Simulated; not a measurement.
Run report: Cs3F3, molecular dynamics

The run: molecular dynamics of Cs3F3. Method and program: RKS r2SCAN/def2-SVP.

The geometry comes from this level: r2SCAN-D4/def2-SVP. Figures and captions count atoms from 1; the log counts them from 0 in places.

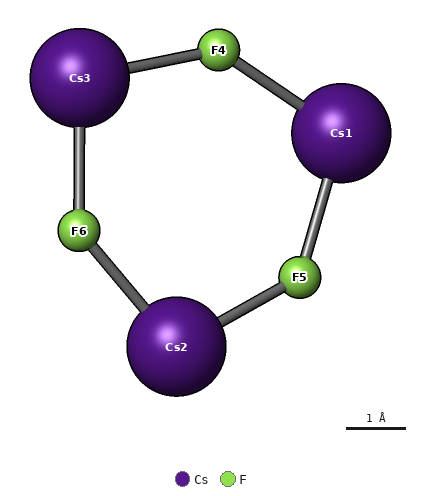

Fig. 1: The structure as given in the input (ball-and-stick view, seen at a tilt; atoms are numbered from 1 in the order of the input). Sticks mark near contacts. Bond lengths as drawn: Cs–F 2.62 Å.

**The input**
```yaml
crystal:
  periodic: [false, false, false]
  atoms:
    - {symbol: Cs, position_ang: [0.537600, 2.434649, 1.289133]}
    - {symbol: Cs, position_ang: [-2.098606, -1.629685, 0.899420]}
    - {symbol: Cs, position_ang: [1.562590, -0.804664, -2.187742]}
    - {symbol: F, position_ang: [1.766798, 1.385241, -0.769253]}
    - {symbol: F, position_ang: [-1.309339, 0.671737, 1.863846]}
    - {symbol: F, position_ang: [-0.459052, -2.057269, -1.095404]}
basis:
  gaussian: {orbitals: def2-SVP}
hamiltonian: {xc: {name: r2SCAN}}
md: {timestep: 0.5 fs, n_steps: 15, ensemble: nvt_langevin, temperature: 1500, initial_velocities: maxwell_boltzmann, friction: 0.01, seed: 661}
scf: {omitted_lower_state_checks: [starts]}
```

Run on 4 threads of Arm Neoverse V2, 23 GiB of memory available, shared host.

Launch command:
```bash
dft run in.yaml --threads 4 --pin off --events-out ev --progress --plain --max-ram 3916MiB
```

**Output**
```
Functional definition: r2SCAN
  name "r2SCAN"
  cite "Furness, Kaplan, Ning, Perdew & Sun, J. Phys. Chem. Lett. 11, 8208 (2020) doi:10.1021/acs.jpclett.0c02405"
  cite "Furness, Kaplan, Ning, Perdew & Sun, J. Phys. Chem. Lett. 11, 9248 (2020) doi:10.1021/acs.jpclett.0c03077"
  parent r2scan
  parameter k0 = 0.174
  parameter k1 = 0.065
  parameter a1 = 4.9479
  exchange = r2scan_x(k0 = k0, k1 = k1, a1 = a1)
  correlation = r2scan_c
these checks for a lower state are left out or cut short: starts
1206 factors; their error is unknown
mean field evaluation 1: about -9781.3871 eV, gradient 8.3e1 eV
mean field evaluation 2: about -8929.2878 eV, gradient 4.0e2 eV
mean field evaluation 4: about -9793.5043 eV, gradient 4.3e0 eV
mean field evaluation 8: about -9793.5827 eV, gradient 2.3e-1 eV
mean field evaluation 16: about -9793.5470 eV, gradient 5.9e-5 eV
mean field -9793.54697663 eV, -359.9062130867 hartree, gradient 5.9e-5 eV, S^2 0.000000; 0 other end points of the search recorded, 0 dependent functions left out
the calculation of the forces begins
reference -9793.54701578 eV, -359.9062145252 hartree; 27, 27 occupied and 87, 87 virtual orbitals, 1206 factors
md step     0: t =     0.00 fs  T =  1250.0 K  F+E_penalty+E_count = -9793.54697663 eV  E_kin = 0.969450 eV  (24 SCF iters)
these checks for a lower state are left out or cut short: starts, cluster_reference, orbital_swaps, neighbouring_geometries, increment
1206 factors; their error is unknown
mean field -9793.54667486 eV, -359.9062019966 hartree, gradient 2.0e-5 eV, S^2 0.000000; 0 other end points of the search recorded, 0 dependent functions left out
[... from here on the field's lines of each further geometry are left out, up to the last ...]
md step     1: t =     0.50 fs  T =  1128.4 K  F+E_penalty+E_count = -9793.54667486 eV  E_kin = 0.875162 eV  (21 SCF iters)
md step     2: t =     1.00 fs  T =  1136.7 K  F+E_penalty+E_count = -9793.54583853 eV  E_kin = 0.881614 eV  (21 SCF iters)
md step     3: t =     1.50 fs  T =  1188.3 K  F+E_penalty+E_count = -9793.54453099 eV  E_kin = 0.921567 eV  (21 SCF iters)
md step     4: t =     2.00 fs  T =  1187.7 K  F+E_penalty+E_count = -9793.54276486 eV  E_kin = 0.921115 eV  (21 SCF iters)
md step     5: t =     2.50 fs  T =  1241.1 K  F+E_penalty+E_count = -9793.54054151 eV  E_kin = 0.962512 eV  (21 SCF iters)
md step     6: t =     3.00 fs  T =  1234.7 K  F+E_penalty+E_count = -9793.53791193 eV  E_kin = 0.957565 eV  (21 SCF iters)
md step     7: t =     3.50 fs  T =  1178.8 K  F+E_penalty+E_count = -9793.53494047 eV  E_kin = 0.914235 eV  (21 SCF iters)
md step     8: t =     4.00 fs  T =  1094.1 K  F+E_penalty+E_count = -9793.53170398 eV  E_kin = 0.848533 eV  (20 SCF iters)
md step     9: t =     4.50 fs  T =  1089.7 K  F+E_penalty+E_count = -9793.52834461 eV  E_kin = 0.845161 eV  (21 SCF iters)
md step    10: t =     5.00 fs  T =  1016.8 K  F+E_penalty+E_count = -9793.52497469 eV  E_kin = 0.788579 eV  (21 SCF iters)
md step    11: t =     5.50 fs  T =  1089.6 K  F+E_penalty+E_count = -9793.52152865 eV  E_kin = 0.845056 eV  (21 SCF iters)
md step    12: t =     6.00 fs  T =  1141.4 K  F+E_penalty+E_count = -9793.51797970 eV  E_kin = 0.885188 eV  (20 SCF iters)
md step    13: t =     6.50 fs  T =  1122.8 K  F+E_penalty+E_count = -9793.51452441 eV  E_kin = 0.870835 eV  (20 SCF iters)
md step    14: t =     7.00 fs  T =  1211.4 K  F+E_penalty+E_count = -9793.51101644 eV  E_kin = 0.939492 eV  (21 SCF iters)
the calculation of the forces begins
reference -9793.50725265 eV, -359.9047532571 hartree; 27, 27 occupied and 87, 87 virtual orbitals, 1206 factors
these checks for a lower state are left out or cut short: starts
1206 factors; their error is unknown
mean field -9793.50721276 eV, -359.9047517914 hartree, gradient 1.4e-5 eV, S^2 0.000000; 0 other end points of the search recorded, 0 dependent functions left out
the calculation of the forces begins
reference -9793.50725265 eV, -359.9047532571 hartree; 27, 27 occupied and 87, 87 virtual orbitals, 1206 factors
md step    15: t =     7.50 fs  T =  1125.2 K  F+E_penalty+E_count = -9793.50721276 eV  E_kin = 0.872648 eV  (11 SCF iters)
```

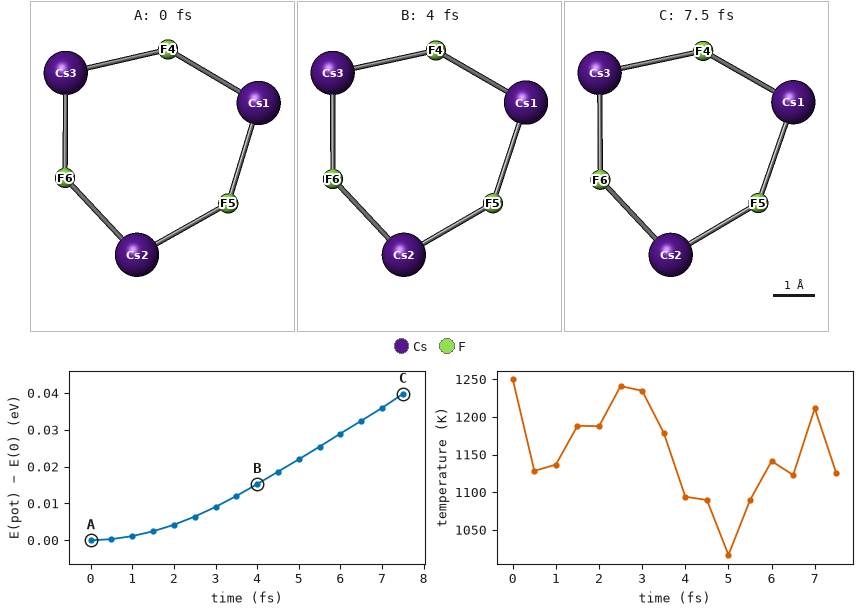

Fig. 2: Frames of the molecular dynamics (ball-and-stick, seen on its broad side) above the curves, on which the letters mark them. The trajectory kept here has 16 frames over 7.5 fs. The temperature starts at 1250 K, ranges from 1017 to 1250 K and averages 1111 K over the second half. The potential energy ends 0.040 eV above its first value. After an unweighted best fit of the last frame on the first, the root-mean-square displacement is 0.07 Å.

```
Total energy: -9793.50725265 eV, -359.9047532571 hartree
Atom 0 at     0.567498     2.444801     1.309017 Å, force    -0.187975    -0.086555     0.093856 eV/Å
Atom 1 at    -2.105763    -1.628017     0.897600 Å, force    -0.275062    -0.277441     0.066143 eV/Å
Atom 2 at     1.571236    -0.817237    -2.175504 Å, force    -0.196834    -0.012929     0.134237 eV/Å
Atom 3 at     1.729451     1.386753    -0.738886 Å, force     0.095377    -0.093583    -0.137908 eV/Å
Atom 4 at    -1.335869     0.631008     1.759573 Å, force     0.225442     0.442925     0.132760 eV/Å
Atom 5 at    -0.586568    -2.001304    -1.129183 Å, force     0.339052     0.027583    -0.289088 eV/Å
Dipole moment:     0.218335     0.038263     0.039249 e Å
Checks for a lower state left out: starts
```

**Trajectory as extended XYZ (Å, eV, eV/Å), 16 frames, from step=0 to step=15**
```
6
Properties=species:S:1:pos:R:3:forces:R:3 step=0 time_fs=0.0 energy=-9793.54698 temperature=1250.0
Cs    0.5376    2.4346    1.2891    0.0003   0.0017   0.0011
Cs   -2.0986   -1.6297    0.8994   -0.0015  -0.0016   0.0007
Cs    1.5626   -0.8047   -2.1877    0.0006   0.0000  -0.0023
F     1.7668    1.3852   -0.7693    0.0025   0.0008  -0.0005
F    -1.3093    0.6717    1.8638   -0.0017   0.0008   0.0012
F    -0.4591   -2.0573   -1.0954   -0.0003  -0.0018  -0.0002
6
Properties=species:S:1:pos:R:3:forces:R:3 step=1 time_fs=0.5 energy=-9793.54667 temperature=1128.4
Cs    0.5393    2.4351    1.2904   -0.0149  -0.0046   0.0102
Cs   -2.0989   -1.6297    0.8987   -0.0251  -0.0214   0.0077
Cs    1.5631   -0.8050   -2.1874   -0.0161  -0.0009   0.0116
F     1.7641    1.3862   -0.7666    0.0099  -0.0091  -0.0138
F    -1.3110    0.6673    1.8561    0.0156   0.0342   0.0108
F    -0.4680   -2.0535   -1.0966    0.0305   0.0018  -0.0265
6
Properties=species:S:1:pos:R:3:forces:R:3 step=2 time_fs=1.0 energy=-9793.54584 temperature=1136.7
Cs    0.5410    2.4358    1.2917   -0.0300  -0.0112   0.0190
Cs   -2.0990   -1.6297    0.8981   -0.0484  -0.0408   0.0149
Cs    1.5636   -0.8052   -2.1871   -0.0320  -0.0017   0.0248
F     1.7612    1.3871   -0.7643    0.0172  -0.0184  -0.0266
F    -1.3127    0.6633    1.8484    0.0329   0.0673   0.0202
F    -0.4766   -2.0497   -1.0975    0.0602   0.0047  -0.0523
6
Properties=species:S:1:pos:R:3:forces:R:3 step=3 time_fs=1.5 energy=-9793.54453 temperature=1188.3
Cs    0.5430    2.4365    1.2929   -0.0455  -0.0163   0.0291
Cs   -2.0991   -1.6297    0.8976   -0.0702  -0.0589   0.0218
Cs    1.5641   -0.8055   -2.1868   -0.0474  -0.0022   0.0373
F     1.7576    1.3878   -0.7617    0.0256  -0.0282  -0.0407
F    -1.3146    0.6600    1.8408    0.0491   0.0983   0.0293
F    -0.4851   -2.0458   -1.0989    0.0884   0.0073  -0.0768
6
Properties=species:S:1:pos:R:3:forces:R:3 step=4 time_fs=2.0 energy=-9793.54277 temperature=1187.7
Cs    0.5451    2.4371    1.2941   -0.0610  -0.0204   0.0400
Cs   -2.0992   -1.6295    0.8972   -0.0916  -0.0778   0.0279
Cs    1.5646   -0.8060   -2.1866   -0.0620  -0.0027   0.0488
F     1.7538    1.3883   -0.7590    0.0347  -0.0379  -0.0556
F    -1.3161    0.6567    1.8331    0.0649   0.1293   0.0388
F    -0.4936   -2.0419   -1.1007    0.1150   0.0094  -0.1000
6
Properties=species:S:1:pos:R:3:forces:R:3 step=5 time_fs=2.5 energy=-9793.54054 temperature=1241.1
Cs    0.5472    2.4377    1.2953   -0.0770  -0.0259   0.0502
Cs   -2.0994   -1.6294    0.8969   -0.1124  -0.0981   0.0327
Cs    1.5651   -0.8067   -2.1863   -0.0760  -0.0032   0.0596
F     1.7501    1.3883   -0.7563    0.0434  -0.0466  -0.0691
F    -1.3181    0.6533    1.8253    0.0820   0.1626   0.0486
F    -0.5020   -2.0380   -1.1026    0.1400   0.0112  -0.1219
6
Properties=species:S:1:pos:R:3:forces:R:3 step=6 time_fs=3.0 energy=-9793.53791 temperature=1234.7
Cs    0.5494    2.4385    1.2967   -0.0928  -0.0331   0.0588
Cs   -2.0997   -1.6295    0.8967   -0.1326  -0.1188   0.0368
Cs    1.5655   -0.8075   -2.1860   -0.0900  -0.0035   0.0702
F     1.7469    1.3882   -0.7537    0.0511  -0.0546  -0.0811
F    -1.3204    0.6500    1.8177    0.1000   0.1968   0.0582
F    -0.5106   -2.0341   -1.1049    0.1643   0.0132  -0.1428
6
Properties=species:S:1:pos:R:3:forces:R:3 step=7 time_fs=3.5 energy=-9793.53494 temperature=1178.8
Cs    0.5514    2.4395    1.2979   -0.1082  -0.0399   0.0672
Cs   -2.1002   -1.6292    0.8966   -0.1516  -0.1397   0.0399
Cs    1.5660   -0.8084   -2.1855   -0.1038  -0.0030   0.0809
F     1.7440    1.3884   -0.7512    0.0585  -0.0633  -0.0933
F    -1.3226    0.6468    1.8107    0.1177   0.2305   0.0676
F    -0.5194   -2.0303   -1.1076    0.1875   0.0154  -0.1623
6
Properties=species:S:1:pos:R:3:forces:R:3 step=8 time_fs=4.0 energy=-9793.53170 temperature=1094.1
Cs    0.5534    2.4403    1.2991   -0.1231  -0.0456   0.0761
Cs   -2.1008   -1.6290    0.8964   -0.1699  -0.1597   0.0433
Cs    1.5665   -0.8093   -2.1848   -0.1171  -0.0026   0.0910
F     1.7412    1.3888   -0.7486    0.0659  -0.0722  -0.1058
F    -1.3245    0.6437    1.8042    0.1344   0.2623   0.0765
F    -0.5282   -2.0268   -1.1104    0.2098   0.0177  -0.1811
6
Properties=species:S:1:pos:R:3:forces:R:3 step=9 time_fs=4.5 energy=-9793.52835 temperature=1089.7
Cs    0.5554    2.4411    1.3003   -0.1365  -0.0512   0.0834
Cs   -2.1013   -1.6289    0.8963   -0.1874  -0.1791   0.0466
Cs    1.5670   -0.8101   -2.1839   -0.1294  -0.0032   0.0993
F     1.7389    1.3887   -0.7462    0.0725  -0.0789  -0.1158
F    -1.3263    0.6409    1.7978    0.1502   0.2927   0.0853
F    -0.5368   -2.0231   -1.1133    0.2307   0.0196  -0.1987
6
Properties=species:S:1:pos:R:3:forces:R:3 step=10 time_fs=5.0 energy=-9793.52498 temperature=1016.8
Cs    0.5573    2.4418    1.3015   -0.1486  -0.0566   0.0895
Cs   -2.1018   -1.6287    0.8964   -0.2035  -0.1981   0.0489
Cs    1.5675   -0.8110   -2.1827   -0.1400  -0.0036   0.1059
F     1.7368    1.3884   -0.7439    0.0785  -0.0842  -0.1242
F    -1.3282    0.6385    1.7914    0.1649   0.3218   0.0940
F    -0.5449   -2.0192   -1.1161    0.2487   0.0207  -0.2141
6
Properties=species:S:1:pos:R:3:forces:R:3 step=11 time_fs=5.5 energy=-9793.52153 temperature=1089.6
Cs    0.5592    2.4424    1.3029   -0.1591  -0.0619   0.0939
Cs   -2.1025   -1.6285    0.8966   -0.2191  -0.2166   0.0514
Cs    1.5680   -0.8120   -2.1813   -0.1502  -0.0045   0.1118
F     1.7351    1.3880   -0.7418    0.0837  -0.0881  -0.1306
F    -1.3298    0.6362    1.7851    0.1787   0.3496   0.1026
F    -0.5527   -2.0153   -1.1186    0.2660   0.0215  -0.2291
6
Properties=species:S:1:pos:R:3:forces:R:3 step=12 time_fs=6.0 energy=-9793.51798 temperature=1141.4
Cs    0.5612    2.4428    1.3045   -0.1679  -0.0680   0.0958
Cs   -2.1032   -1.6283    0.8968   -0.2345  -0.2344   0.0543
Cs    1.5686   -0.8133   -2.1799   -0.1611  -0.0063   0.1174
F     1.7337    1.3874   -0.7402    0.0876  -0.0903  -0.1343
F    -1.3313    0.6341    1.7788    0.1919   0.3764   0.1111
F    -0.5609   -2.0116   -1.1211    0.2840   0.0226  -0.2443
6
Properties=species:S:1:pos:R:3:forces:R:3 step=13 time_fs=6.5 energy=-9793.51452 temperature=1122.8
Cs    0.5632    2.4433    1.3060   -0.1751  -0.0742   0.0958
Cs   -2.1041   -1.6282    0.8972   -0.2482  -0.2505   0.0569
Cs    1.5695   -0.8147   -2.1784   -0.1723  -0.0084   0.1226
F     1.7323    1.3869   -0.7395    0.0905  -0.0914  -0.1359
F    -1.3329    0.6326    1.7727    0.2039   0.4005   0.1189
F    -0.5693   -2.0079   -1.1238    0.3012   0.0240  -0.2584
6
Properties=species:S:1:pos:R:3:forces:R:3 step=14 time_fs=7.0 energy=-9793.51102 temperature=1211.4
Cs    0.5653    2.4439    1.3075   -0.1817  -0.0803   0.0951
Cs   -2.1050   -1.6281    0.8975   -0.2612  -0.2645   0.0605
Cs    1.5703   -0.8160   -2.1769   -0.1842  -0.0111   0.1279
F     1.7308    1.3865   -0.7390    0.0931  -0.0920  -0.1368
F    -1.3343    0.6316    1.7663    0.2148   0.4221   0.1260
F    -0.5779   -2.0045   -1.1266    0.3192   0.0257  -0.2728
6
Properties=species:S:1:pos:R:3:forces:R:3 step=15 time_fs=7.5 energy=-9793.50721 temperature=1125.2
Cs    0.5675    2.4448    1.3090   -0.1880  -0.0866   0.0939
Cs   -2.1058   -1.6280    0.8976   -0.2751  -0.2774   0.0661
Cs    1.5712   -0.8172   -2.1755   -0.1968  -0.0129   0.1342
F     1.7295    1.3868   -0.7389    0.0954  -0.0936  -0.1379
F    -1.3359    0.6310    1.7596    0.2254   0.4429   0.1328
F    -0.5866   -2.0013   -1.1292    0.3391   0.0276  -0.2891
```

**Summary**

| quantity | value |
| --- | --- |
| outcome | finished |
| mean temperature over the second half | 1111 K |
| trajectory | 15 steps, 7.5 fs |
| ensemble | nvt_langevin |
| temperature in the input | 1500 K |
| time step | 0.5 fs |
| potential energy (last step) | −9793.5073 eV |
| SCF solution under orbital rotations (last step) | stable |
| largest force (length of the vector) (last step) | 0.514 eV/Å |
| dipole moment (last step) | 1.08 D |
| wall time | 62 s (CPU time 4 min) |
| peak memory | 0.27 GiB |

**Notes**

So short a trajectory is not equilibrated. The logged temperature at the start can lie below the typed one, since it is counted over all degrees of freedom.
